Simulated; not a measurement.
# RbHg: what a guessed cell relaxes into, part 2 of 3

Aim: relax a trial structure of RbHg and see where it ends.

DFT PBE, scalar-relativistic, plane waves, PAW.

## 3. Rough relaxation on the coarse mesh

input.yaml reads:

```yaml
crystal:
  lattice:
    - [0.0, 3.26080133, 3.26080133]
    - [3.26080133, 0.0, 3.26080133]
    - [3.26080133, 3.26080133, 0.0]
  atoms:
    - { symbol: Rb, position: [0.5, 0.5, 0.5] }
    - { symbol: Hg, position: [0.0, 0.0, 0.0] }
basis:
  ecutwfc: 420
kpoints:
  mp_grid: { grid: [4, 4, 4] }
hamiltonian:
  xc: pbe
scf:
  occupations: { method: gaussian, width: 0.1 }
  lower_state_search: "off"
output:
  forces: true
  stress: true
  eigenvalues: true
relax:
  adjacent_minimum: "off"
  f_tol: 0.04
  max_steps: 70
  cell: { stress_tol: 0.4 }
```

Started as:

```console
dft run input.yaml --threads 1 --pin off --max-ram 2560MiB --backend cpu --events-out ev --progress --plain --runs-dir out
```

The log of the run:

```text
Warning: RAYON_NUM_THREADS=1 ignored (pool sized by the plan → 1); use --threads N
Engine: dft, aarch64-unknown-linux-gnu
Pseudopotentials: kind: paw
Pseudopotential: Rb, paw, valence charge 9, recommended cutoff 420 eV (normal), Rb.paw
Pseudopotential: Hg, paw, valence charge 20, recommended cutoff 420 eV (normal), Hg.paw
Functional definition: PBE
  parameter kappa = 0.804
  parameter beta = 0.06672455060314922
  exchange = pbe_x(kappa = kappa, mu = beta*pi^2/3)
  correlation = pbe_c(beta = beta)
Crystal: 2 atoms, lattice volume = 69.343 Å³
Basis set: ecut = 420 eV, 1363 PW (Γ), exchange–correlation on 64×64×64 points (8 copies of the dense FFT grid, shifted against one another)
Bands: 19, of which v1, the nominal top of the filled ones, is band 15 counted from 1 (14 counted from 0)
Symmetry: 48 space group operations
Space group: Fm-3m (ITA 225), of the structure as read, at distance tolerance 4.1e-5 Å
k-points: 8 of 64
Non-local potential: Rb, projectors of the file, l = 0: 3, l = 1: 2, l = 2: 2
Non-local potential: Hg, projectors of the file, l = 0: 3, l = 1: 2, l = 2: 2, l = 3: 1
PAW form: soft (Blöchl's): semilocal exchange-correlation on the pseudo side does not see the compensation charge
PAW one-centre angular grid: Rb, 110 points (default); XC on 64 Gauss nodes
PAW one-centre angular grid: Hg, 590 points (default); XC on 64 Gauss nodes
Initial density: superposition of atomic densities (neutral atoms: chi_scale 0, normalization atom), corrected by the library's trained network
Initial wavefunctions: pseudopotential atomic-orbital guess
Functional: x = pbe(κ = 0.804, μ = 0.2195149727645171), c = pbe(β = 0.06672455060314922)
SCF iter   1: F=—  HF=-17080.530167 eV  |F-HF|=—  |Δ(HF+E_count)|=         —  Δρ=7.06e-4  dr2=3.49e-4  ethr=1.77e-3  ⟨swp⟩=5.8  Hψ=749  notcnv=0
preconditioner: auto → none  [insulator: Δε(μ)=0.541 eV  Ē_g=11.704 eV  σ=0.100 eV  W_gap=0.72  n_scr=14 (ndim 8)  ℏωp=19.4 eV  f_vac=0.000  D(μ)=4.55/eV (n_scr^D=58)  ε∞_Penn≈3.8]
SCF iter   2: F=—  HF=-17080.531609 eV  |F-HF|=—  |Δ(HF+E_count)|=   1.44e-3  Δρ=4.22e-4  dr2=1.26e-4  ethr=1.20e-6  ⟨swp⟩=3.1  Hψ=383  notcnv=0
SCF iter   3: F=—  HF=-17080.531704 eV  |F-HF|=—  |Δ(HF+E_count)|=   9.58e-5  Δρ=3.36e-4  dr2=1.03e-4  ethr=4.35e-7  ⟨swp⟩=2.1  Hψ=258  notcnv=0
SCF iter   4: F=—  HF=-17080.531667 eV  |F-HF|=—  |Δ(HF+E_count)|=   3.72e-5  Δρ=4.64e-5  dr2=3.09e-6  ethr=3.56e-7  ⟨swp⟩=2.0  Hψ=198  notcnv=0
SCF iter   5: F=—  HF=-17080.531668 eV  |F-HF|=—  |Δ(HF+E_count)|=   7.01e-7  Δρ=1.26e-5  dr2=7.18e-8  ethr=1.07e-8  ⟨swp⟩=2.1  Hψ=223  notcnv=0
SCF iter   6: F=-17080.531668 eV  HF=-17080.531668 eV  |F-HF|=2.86e-8  |Δ(HF+E_count)|=   5.27e-8  Δρ=6.07e-6  dr2=4.44e-8  ethr=2.47e-10  ⟨swp⟩=4.2  Hψ=599  notcnv=0
SCF 1 converged in 6 iterations: F = -17080.531668 eV  dr2 = 4.44e-8
relax step   1: F+E_penalty+E_count = -17080.53166781 eV  Δ(F+E_penalty+E_count) = +0.000e0 eV  max|allowed force component| = 9.138e-30 eV/Å  Δτ_max = 0.0000 Å  P = +6.887 GPa  Ω = 69.343 Å³  (6 SCF iters, dr2 threshold 1.00e-7 eV, accepted)
Crystal: 2 atoms, lattice volume = 79.987 Å³
Basis set: ecut = 420 eV, 1471 PW (Γ), exchange–correlation on 64×64×64 points (8 copies of the dense FFT grid, shifted against one another)
Initial density: handed on by an earlier stage of this run
Initial wavefunctions: those handed on with the density
iter 1 solved again at ethr=1.06e-4 eV; its pass at ethr=3.10e-3 eV (dr2=3.07e-2 eV) is discarded
SCF iter   1: F=—  HF=-17080.867899 eV  |F-HF|=—  |Δ(HF+E_count)|=         —  Δρ=4.39e-3  dr2=3.50e-2  ethr=1.06e-4  ⟨swp⟩=1.1  Hψ=909  notcnv=0
preconditioner: auto → LDOS  [insulator: Δε(μ)=0.391 eV  Ē_g=11.496 eV  σ=0.100 eV  W_gap=0.77  n_scr=14 (ndim 8)  ℏωp=18.1 eV  f_vac=0.012  D(μ)=4.74/eV (n_scr^D=58)  ε∞_Penn≈3.5  β→1.0]
SCF iter   2: F=—  HF=-17080.855147 eV  |F-HF|=—  |Δ(HF+E_count)|=   1.28e-2  Δρ=5.62e-3  dr2=2.21e-2  ethr=1.06e-4  ⟨swp⟩=2.1  Hψ=290  notcnv=0
preconditioner: auto → none  [insulator: Δε(μ)=0.387 eV  Ē_g=11.302 eV  σ=0.100 eV  W_gap=0.76  n_scr=14 (ndim 8)  ℏωp=18.1 eV  f_vac=0.007  D(μ)=4.74/eV (n_scr^D=58)  ε∞_Penn≈3.6  β→0.5]
SCF iter   3: F=—  HF=-17080.853518 eV  |F-HF|=—  |Δ(HF+E_count)|=   1.63e-3  Δρ=9.34e-4  dr2=6.99e-4  ethr=7.62e-5  ⟨swp⟩=2.0  Hψ=294  notcnv=0
SCF iter   4: F=—  HF=-17080.853718 eV  |F-HF|=—  |Δ(HF+E_count)|=   2.01e-4  Δρ=1.81e-4  dr2=2.12e-5  ethr=2.41e-6  ⟨swp⟩=3.0  Hψ=236  notcnv=0
SCF iter   5: F=—  HF=-17080.853740 eV  |F-HF|=—  |Δ(HF+E_count)|=   2.11e-5  Δρ=3.01e-5  dr2=5.58e-7  ethr=7.33e-8  ⟨swp⟩=2.1  Hψ=221  notcnv=0
SCF iter   6: F=-17080.853740 eV  HF=-17080.853740 eV  |F-HF|=1.36e-9  |Δ(HF+E_count)|=   4.93e-7  Δρ=3.29e-6  dr2=7.63e-9  ethr=6.90e-10  ⟨swp⟩=7.8  Hψ=740  notcnv=0
SCF 2 converged in 6 iterations: F = -17080.853740 eV  dr2 = 7.63e-9
relax step   2: F+E_penalty+E_count = -17080.85374000 eV  Δ(F+E_penalty+E_count) = -3.221e-1 eV  max|allowed force component| = 2.524e-29 eV/Å  Δτ_max = 0.0000 Å  P = +3.241 GPa  Ω = 79.987 Å³  energy of the carried Pulay correction = -1.125e-3 eV  (6 SCF iters, dr2 threshold 2.00e-7 eV, accepted)
Crystal: 2 atoms, lattice volume = 91.668 Å³
Basis set: ecut = 420 eV, 1807 PW (Γ), exchange–correlation on 64×64×64 points (8 copies of the dense FFT grid, shifted against one another)
iter 1 solved again at ethr=1.12e-4 eV; its pass at ethr=3.10e-3 eV (dr2=3.25e-2 eV) is discarded
SCF iter   1: F=—  HF=-17081.018096 eV  |F-HF|=—  |Δ(HF+E_count)|=         —  Δρ=3.95e-3  dr2=3.60e-2  ethr=1.12e-4  ⟨swp⟩=1.1  Hψ=860  notcnv=0
preconditioner: auto → LDOS  [insulator: Δε(μ)=0.268 eV  Ē_g=11.225 eV  σ=0.100 eV  W_gap=0.71  n_scr=14 (ndim 8)  ℏωp=16.9 eV  f_vac=0.041  D(μ)=4.69/eV (n_scr^D=58)  ε∞_Penn≈3.3  β→1.0]
SCF iter   2: F=—  HF=-17081.003520 eV  |F-HF|=—  |Δ(HF+E_count)|=   1.46e-2  Δρ=4.98e-3  dr2=2.07e-2  ethr=1.12e-4  ⟨swp⟩=2.8  Hψ=289  notcnv=0
SCF iter   3: F=—  HF=-17081.002464 eV  |F-HF|=—  |Δ(HF+E_count)|=   1.06e-3  Δρ=1.35e-3  dr2=4.13e-3  ethr=7.13e-5  ⟨swp⟩=2.0  Hψ=310  notcnv=0
SCF iter   4: F=—  HF=-17081.002319 eV  |F-HF|=—  |Δ(HF+E_count)|=   1.45e-4  Δρ=6.69e-4  dr2=1.01e-3  ethr=1.42e-5  ⟨swp⟩=2.0  Hψ=193  notcnv=0
SCF iter   5: F=—  HF=-17081.002791 eV  |F-HF|=—  |Δ(HF+E_count)|=   4.72e-4  Δρ=1.51e-4  dr2=3.42e-5  ethr=3.48e-6  ⟨swp⟩=2.0  Hψ=222  notcnv=0
SCF iter   6: F=—  HF=-17081.002821 eV  |F-HF|=—  |Δ(HF+E_count)|=   3.02e-5  Δρ=3.18e-5  dr2=9.21e-7  ethr=1.18e-7  ⟨swp⟩=2.0  Hψ=222  notcnv=0
SCF iter   7: F=-17081.002825 eV  HF=-17081.002824 eV  |F-HF|=4.31e-7  |Δ(HF+E_count)|=   3.25e-6  Δρ=1.12e-5  dr2=1.54e-7  ethr=6.90e-10  ⟨swp⟩=8.2  Hψ=759  notcnv=0
SCF 3 converged in 7 iterations: F = -17081.002825 eV  dr2 = 1.54e-7
relax step   3: F+E_penalty+E_count = -17081.00282491 eV  Δ(F+E_penalty+E_count) = -1.491e-1 eV  max|allowed force component| = 4.865e-30 eV/Å  Δτ_max = 0.0000 Å  P = +1.066 GPa  Ω = 91.668 Å³  energy of the carried Pulay correction = -2.189e-3 eV  (7 SCF iters, dr2 threshold 2.00e-7 eV, accepted)
Crystal: 2 atoms, lattice volume = 98.713 Å³
Basis set: ecut = 420 eV, 1917 PW (Γ), exchange–correlation on 64×64×64 points (8 copies of the dense FFT grid, shifted against one another)
iter 1 solved again at ethr=3.46e-5 eV; its pass at ethr=3.10e-3 eV (dr2=1.00e-2 eV) is discarded
SCF iter   1: F=—  HF=-17081.032274 eV  |F-HF|=—  |Δ(HF+E_count)|=         —  Δρ=2.08e-3  dr2=1.10e-2  ethr=3.46e-5  ⟨swp⟩=1.2  Hψ=853  notcnv=0
preconditioner: auto → LDOS  [insulator: Δε(μ)=0.220 eV  Ē_g=11.042 eV  σ=0.100 eV  W_gap=0.68  n_scr=14 (ndim 8)  ℏωp=16.3 eV  f_vac=0.062  D(μ)=4.66/eV (n_scr^D=50)  ε∞_Penn≈3.2  β→1.0]
SCF iter   2: F=—  HF=-17081.027204 eV  |F-HF|=—  |Δ(HF+E_count)|=   5.07e-3  Δρ=2.44e-3  dr2=5.54e-3  ethr=3.46e-5  ⟨swp⟩=2.0  Hψ=224  notcnv=0
SCF iter   3: F=—  HF=-17081.027411 eV  |F-HF|=—  |Δ(HF+E_count)|=   2.07e-4  Δρ=7.90e-4  dr2=1.42e-3  ethr=1.91e-5  ⟨swp⟩=2.2  Hψ=310  notcnv=0
SCF iter   4: F=—  HF=-17081.027347 eV  |F-HF|=—  |Δ(HF+E_count)|=   6.39e-5  Δρ=3.63e-4  dr2=3.62e-4  ethr=4.90e-6  ⟨swp⟩=2.0  Hψ=191  notcnv=0
SCF iter   5: F=—  HF=-17081.027482 eV  |F-HF|=—  |Δ(HF+E_count)|=   1.35e-4  Δρ=9.06e-5  dr2=1.61e-5  ethr=1.25e-6  ⟨swp⟩=2.1  Hψ=222  notcnv=0
SCF iter   6: F=—  HF=-17081.027518 eV  |F-HF|=—  |Δ(HF+E_count)|=   3.55e-5  Δρ=1.76e-5  dr2=3.61e-7  ethr=5.55e-8  ⟨swp⟩=2.1  Hψ=226  notcnv=0
SCF iter   7: F=-17081.027519 eV  HF=-17081.027519 eV  |F-HF|=1.47e-7  |Δ(HF+E_count)|=   1.15e-6  Δρ=5.90e-6  dr2=4.97e-8  ethr=6.90e-10  ⟨swp⟩=7.5  Hψ=705  notcnv=0
SCF 4 converged in 7 iterations: F = -17081.027519 eV  dr2 = 4.97e-8
relax step   4: F+E_penalty+E_count = -17081.02751888 eV  Δ(F+E_penalty+E_count) = -2.469e-2 eV  max|allowed force component| = 3.208e-29 eV/Å  Δτ_max = 0.0000 Å  P = +0.102 GPa  Ω = 98.713 Å³  energy of the carried Pulay correction = -2.761e-3 eV  (7 SCF iters, dr2 threshold 2.00e-7 eV, accepted)
Basis set: ecut = 420 eV, 1917 PW (Γ), exchange–correlation on 72×72×72 points (8 copies of the dense FFT grid, shifted against one another)
Initial wavefunctions: pseudopotential atomic-orbital guess (no wavefunctions were taken with the density)
iter 1 solved again at ethr=8.22e-7 eV; its pass at ethr=3.10e-3 eV (dr2=2.38e-4 eV) is discarded
SCF iter   1: F=—  HF=-17081.007324 eV  |F-HF|=—  |Δ(HF+E_count)|=         —  Δρ=1.28e-3  dr2=2.18e-4  ethr=8.22e-7  ⟨swp⟩=3.2  Hψ=1143  notcnv=0
preconditioner: auto → LDOS  [insulator: Δε(μ)=0.223 eV  Ē_g=10.994 eV  σ=0.100 eV  W_gap=0.68  n_scr=14 (ndim 8)  ℏωp=16.3 eV  f_vac=0.060  D(μ)=4.65/eV (n_scr^D=50)  ε∞_Penn≈3.2  β→1.0]
SCF iter   2: F=—  HF=-17081.042705 eV  |F-HF|=—  |Δ(HF+E_count)|=   3.54e-2  Δρ=5.69e-4  dr2=3.17e-4  ethr=7.50e-7  ⟨swp⟩=2.1  Hψ=279  notcnv=0
SCF iter   3: F=—  HF=-17081.042202 eV  |F-HF|=—  |Δ(HF+E_count)|=   5.03e-4  Δρ=1.46e-4  dr2=3.58e-6  ethr=7.50e-7  ⟨swp⟩=2.0  Hψ=259  notcnv=0
SCF iter   4: F=—  HF=-17081.042610 eV  |F-HF|=—  |Δ(HF+E_count)|=   4.08e-4  Δρ=2.38e-5  dr2=6.18e-7  ethr=1.23e-8  ⟨swp⟩=2.0  Hψ=268  notcnv=0
SCF iter   5: F=—  HF=-17081.042608 eV  |F-HF|=—  |Δ(HF+E_count)|=   2.05e-6  Δρ=1.08e-5  dr2=2.59e-7  ethr=2.13e-9  ⟨swp⟩=2.2  Hψ=217  notcnv=0
SCF iter   6: F=—  HF=-17081.042608 eV  |F-HF|=—  |Δ(HF+E_count)|=   2.34e-7  Δρ=5.35e-6  dr2=7.28e-8  ethr=8.94e-10  ⟨swp⟩=2.0  Hψ=163  notcnv=0
SCF iter   7: F=—  HF=-17081.042608 eV  |F-HF|=—  |Δ(HF+E_count)|=   7.85e-8  Δρ=1.33e-6  dr2=3.25e-9  ethr=2.51e-10  ⟨swp⟩=2.0  Hψ=202  notcnv=0
SCF iter   8: F=-17081.042608 eV  HF=-17081.042608 eV  |F-HF|=4.40e-10  |Δ(HF+E_count)|=   3.22e-9  Δρ=4.81e-7  dr2=4.61e-10  ethr=4.41e-12  ⟨swp⟩=4.9  Hψ=534  notcnv=0
SCF 5 converged in 8 iterations: F = -17081.042608 eV  dr2 = 4.61e-10
relax step   5: F+E_penalty+E_count = -17081.04260819 eV  Δ(F+E_penalty+E_count) = -1.509e-2 eV  max|allowed force component| = 2.630e-29 eV/Å  Δτ_max = 0.0000 Å  P = +0.466 GPa  Ω = 98.713 Å³  stress off target by 4.66e-1 GPa  SCF on the basis re-selected at this cell (its energy is not comparable with the rows above)  (8 SCF iters)
basis re-selected at this cell: Δ(F+E_penalty+E_count) = -1.509e-2 eV, ΔP = +0.365 GPa vs the last step (what re-selecting the basis moved, of the pressure what is left beyond the Pulay correction that the steps carried, after the strain that the cell walked since its last selection, with what the two solves' SCF thresholds leave and, on support functions, any second-order correction that the steps lacked; it is no measure of the basis error at this ecutwfc). The dense FFT grid was sized anew with the basis: this SCF ran on 36×36×36 points, the steps before it on 32×32×32, so part of this shift can come from that change (see relax.cell in the input reference). This SCF's stress stands 4.66e-1 GPa from its target on what of the cell is left free (relax.cell.stress_tol is 4.00e-1 GPa) and its largest allowed force component is 2.63e-29 eV/Å (relax.f_tol is 4.00e-2 eV/Å): not within both, so this SCF does not close the relaxation
Crystal: 2 atoms, lattice volume = 104.413 Å³
Basis set: ecut = 420 eV, 2085 PW (Γ), exchange–correlation on 72×72×72 points (8 copies of the dense FFT grid, shifted against one another)
iter 1 solved again at ethr=2.07e-5 eV; its pass at ethr=3.10e-3 eV (dr2=6.01e-3 eV) is discarded
SCF iter   1: F=—  HF=-17081.054065 eV  |F-HF|=—  |Δ(HF+E_count)|=         —  Δρ=1.52e-3  dr2=6.77e-3  ethr=2.07e-5  ⟨swp⟩=1.2  Hψ=877  notcnv=0
preconditioner: auto → LDOS  [insulator: Δε(μ)=0.194 eV  Ē_g=10.931 eV  σ=0.100 eV  W_gap=0.67  n_scr=14 (ndim 8)  ℏωp=15.8 eV  f_vac=0.084  D(μ)=4.67/eV (n_scr^D=50)  ε∞_Penn≈3.1  β→1.0]
SCF iter   2: F=—  HF=-17081.051211 eV  |F-HF|=—  |Δ(HF+E_count)|=   2.85e-3  Δρ=2.04e-3  dr2=4.06e-3  ethr=2.07e-5  ⟨swp⟩=2.1  Hψ=256  notcnv=0
SCF iter   3: F=—  HF=-17081.051067 eV  |F-HF|=—  |Δ(HF+E_count)|=   1.43e-4  Δρ=5.15e-4  dr2=7.49e-4  ethr=1.40e-5  ⟨swp⟩=2.0  Hψ=316  notcnv=0
SCF iter   4: F=—  HF=-17081.051105 eV  |F-HF|=—  |Δ(HF+E_count)|=   3.79e-5  Δρ=2.63e-4  dr2=1.85e-4  ethr=2.58e-6  ⟨swp⟩=2.0  Hψ=191  notcnv=0
SCF iter   5: F=—  HF=-17081.051184 eV  |F-HF|=—  |Δ(HF+E_count)|=   7.91e-5  Δρ=6.90e-5  dr2=8.32e-6  ethr=6.38e-7  ⟨swp⟩=2.0  Hψ=223  notcnv=0
SCF iter   6: F=-17081.051194 eV  HF=-17081.051193 eV  |F-HF|=6.39e-7  |Δ(HF+E_count)|=   9.11e-6  Δρ=1.23e-5  dr2=1.69e-7  ethr=6.90e-10  ⟨swp⟩=6.6  Hψ=829  notcnv=0
SCF 6 converged in 6 iterations: F = -17081.051194 eV  dr2 = 1.69e-7
relax step   6: F+E_penalty+E_count = -17081.05119389 eV  Δ(F+E_penalty+E_count) = -8.586e-3 eV  max|allowed force component| = 5.095e-30 eV/Å  Δτ_max = 0.0000 Å  P = +0.063 GPa  Ω = 104.413 Å³  energy of the carried Pulay correction = -4.578e-4 eV  (6 SCF iters, dr2 threshold 2.00e-7 eV, accepted)
iter 1 solved again at ethr=2.61e-8 eV; its pass at ethr=3.10e-3 eV (dr2=7.56e-6 eV) is discarded
SCF iter   1: F=—  HF=-17081.049598 eV  |F-HF|=—  |Δ(HF+E_count)|=         —  Δρ=2.11e-4  dr2=2.39e-6  ethr=2.61e-8  ⟨swp⟩=4.5  Hψ=1346  notcnv=0
preconditioner: auto → LDOS  [insulator: Δε(μ)=0.193 eV  Ē_g=10.884 eV  σ=0.100 eV  W_gap=0.66  n_scr=14 (ndim 8)  ℏωp=15.8 eV  f_vac=0.085  D(μ)=4.65/eV (n_scr^D=50)  ε∞_Penn≈3.1  β→1.0]
SCF iter   2: F=—  HF=-17081.051582 eV  |F-HF|=—  |Δ(HF+E_count)|=   1.98e-3  Δρ=1.43e-5  dr2=1.08e-7  ethr=8.23e-9  ⟨swp⟩=2.0  Hψ=260  notcnv=0
SCF iter   3: F=—  HF=-17081.051582 eV  |F-HF|=—  |Δ(HF+E_count)|=   1.74e-7  Δρ=8.96e-6  dr2=8.31e-8  ethr=3.72e-10  ⟨swp⟩=2.0  Hψ=268  notcnv=0
SCF iter   4: F=-17081.051582 eV  HF=-17081.051582 eV  |F-HF|=6.64e-9  |Δ(HF+E_count)|=   3.49e-9  Δρ=1.40e-6  dr2=1.11e-9  ethr=4.41e-12  ⟨swp⟩=4.5  Hψ=700  notcnv=0
SCF 7 converged in 4 iterations: F = -17081.051582 eV  dr2 = 1.11e-9
relax step   7: F+E_penalty+E_count = -17081.05158215 eV  Δ(F+E_penalty+E_count) = -3.883e-4 eV  max|allowed force component| = 4.010e-30 eV/Å  Δτ_max = 0.0000 Å  P = +0.060 GPa  Ω = 104.413 Å³  stress off target by 5.96e-2 GPa  SCF on the basis re-selected at this cell (its energy is not comparable with the rows above)  (4 SCF iters)
basis re-selected at this cell: Δ(F+E_penalty+E_count) = -3.883e-4 eV, ΔP = -0.004 GPa vs the last step (what re-selecting the basis moved, of the pressure what is left beyond the Pulay correction that the steps carried, after the strain that the cell walked since its last selection, with what the two solves' SCF thresholds leave and, on support functions, any second-order correction that the steps lacked; it is no measure of the basis error at this ecutwfc). This SCF's stress stands 5.96e-2 GPa from its target on what of the cell is left free (relax.cell.stress_tol is 4.00e-1 GPa) and its largest allowed force component is 4.01e-30 eV/Å (relax.f_tol is 4.00e-2 eV/Å): within both
SCF converged after 4 iterations
Free energy (F): -17081.051582 eV
Harris-Foulkes:  -17081.051582 eV  (|F-HF|=6.64e-9)
Internal energy: -17081.028319 eV  (E = F + TS)
E sigma→0 (E₀):  -17081.039950 eV
Entropy (-TS):   -0.023263 eV (-11.632 meV/atom)
Fermi energy:    4.926123 eV
--- Per-component energies (eV) ---
  E_band       = -680.951586
  E_kinetic    = 796.909404
  E_local      = -4571.253483  (includes V_loc(G=0)·N_el)
  E_nonlocal   = 245.554891
  E_hartree    = 1863.661276
  E_xc         = -350.276277
  E_vxc        = -397.992232  (∫ρ·V_xc dr)
  E_paw        = -12563.593917  (= ΣΔE_a)
  E_vpaw       = -481.494005  (= ΣTr[D̂ρ^β])
  E_aug_tail   = 0.000932  (compensation charges beyond the density's cutoff)
  E_ewald      = -2502.031146
  E_smearing   = -0.023263  (= −TS)
  E_closure    = -0.000000  (closes the sum)
  Σ components = -17081.051582   (vs F -17081.051582, Δ=0.00e0)
--- Forces (eV/Å), atoms counted from 1 ---
  atom   1  Rb     0.00000000    -0.00000000    -0.00000000
  atom   2  Hg    -0.00000000     0.00000000     0.00000000
  max |Σ_I F_I| component: 6.71e-30 eV/Å
--- Stress (GPa, compression-positive) ---
        0.059576      -0.000000       0.000000
        0.000000       0.059576       0.000000
        0.000000       0.000000       0.059576
  P = ⅓ Tr σ = 0.0596 GPa (0.596 kbar)
--- Band table (eV; the first three rows and the last of 8) ---
  k-point 0: bands = ["-110.3842", "-58.8246", "-58.8246", "-58.8246", "-23.2502", "-7.3339", "-7.3339", "-7.3339", "-2.2800", "-2.2800", "-2.2503", "-2.2503", "-2.2503", "-0.2399", "8.2883", "8.2883", "8.2883", "8.6032", "8.9023"]
  k-point 1: bands = ["-110.3842", "-58.8246", "-58.8246", "-58.8246", "-23.2490", "-7.3793", "-7.3435", "-7.3435", "-2.2565", "-2.2565", "-2.2442", "-2.2360", "-2.2360", "0.1749", "5.5688", "7.2262", "7.2262", "8.5998", "9.5804"]
  k-point 2: bands = ["-110.3842", "-58.8246", "-58.8246", "-58.8246", "-23.2479", "-7.4232", "-7.3530", "-7.3530", "-2.2378", "-2.2370", "-2.2370", "-2.2173", "-2.2173", "0.7399", "4.1828", "6.6789", "6.6789", "8.9363", "10.1869"]
  k-point 7: bands = ["-110.3842", "-58.8246", "-58.8246", "-58.8246", "-23.2472", "-7.3810", "-7.3810", "-7.3724", "-2.2784", "-2.2379", "-2.2364", "-2.2364", "-2.2052", "0.7362", "5.5587", "5.5587", "5.9301", "9.6762", "9.6762"]
--- Relaxed structure (5 steps of the walk, 5 accepted, 2 SCFs on fresh bases) ---
  F+E_penalty+E_count = -17081.05158215 eV   max|allowed force component| = 4.010e-30 eV/Å   (the final SCF, on the basis selected at the relaxed cell)
  cell:  # Å, volume = 104.4132 Å³
    - [-1.2467737994328048e-33, 3.737447782254295, 3.7374477822542955]
    - [3.737447782254295, -3.412398423464427e-33, 3.7374477822542955]
    - [3.737447782254295, 3.737447782254295, -1.7070410513383497e-33]
  atoms:
    - { symbol: Rb, position: [0.5, 0.5, 0.5] }
    - { symbol: Hg, position: [2.0918176841030336e-35, -1.1689569411235297e-35, -2.0302936345708312e-35] }
```

It took 14 s on 1 thread of Arm Neoverse N1, shared host; peak memory 0.33 GiB.

The steps of the relaxation:

```csv
step,energy from step 1 (eV/cell),largest force component (eV/Å),pressure (GPa),volume (Å³)
1,0.0000,0.0000,6.89,69.34
2,-0.3221,0.0000,3.24,79.99
3,-0.4712,0.0000,1.07,91.67
4,-0.4959,0.0000,0.10,98.71
5,-0.5109,0.0000,0.47,98.71
6,-0.5195,0.0000,0.06,104.41
7,-0.5199,0.0000,0.06,104.41
```

Step 1 is the start. Steps 5, 7 each repeat the geometry before them on a plane-wave basis chosen anew, so the energy can jump there without any move.

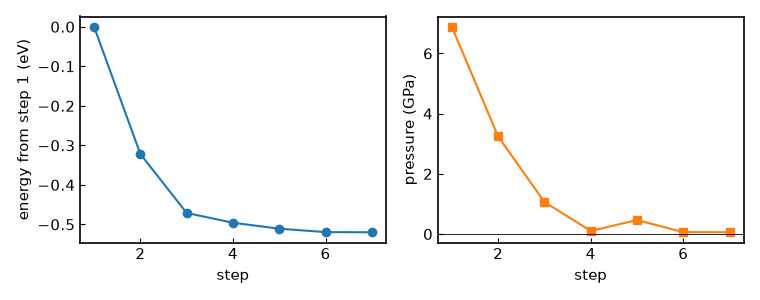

Energy and pressure along the relaxation.

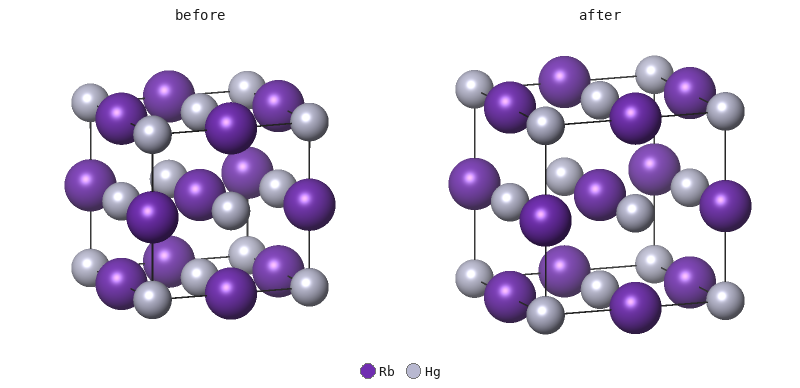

The structure before (left) and after (right) the relaxation, drawn at the same scale.

Lengths and angles in the start's conventional setting:

|  | before | after | change |
| --- | --- | --- | --- |
| a (Å) | 6.522 | 7.475 | +14.6 % |
| b (Å) | 6.522 | 7.475 | +14.6 % |
| c (Å) | 6.522 | 7.475 | +14.6 % |
| volume (Å³/atom) | 34.67 | 52.21 | +50.6 % |
| shortest distance (Å) | 3.261 | 3.737 | +14.6 % |
| space group (0.01 Å) | Fm-3m | Fm-3m | same |

The run keeps the 48 symmetry operations of the start, so it could not have lowered the symmetry.

[end of part 2 of 3]
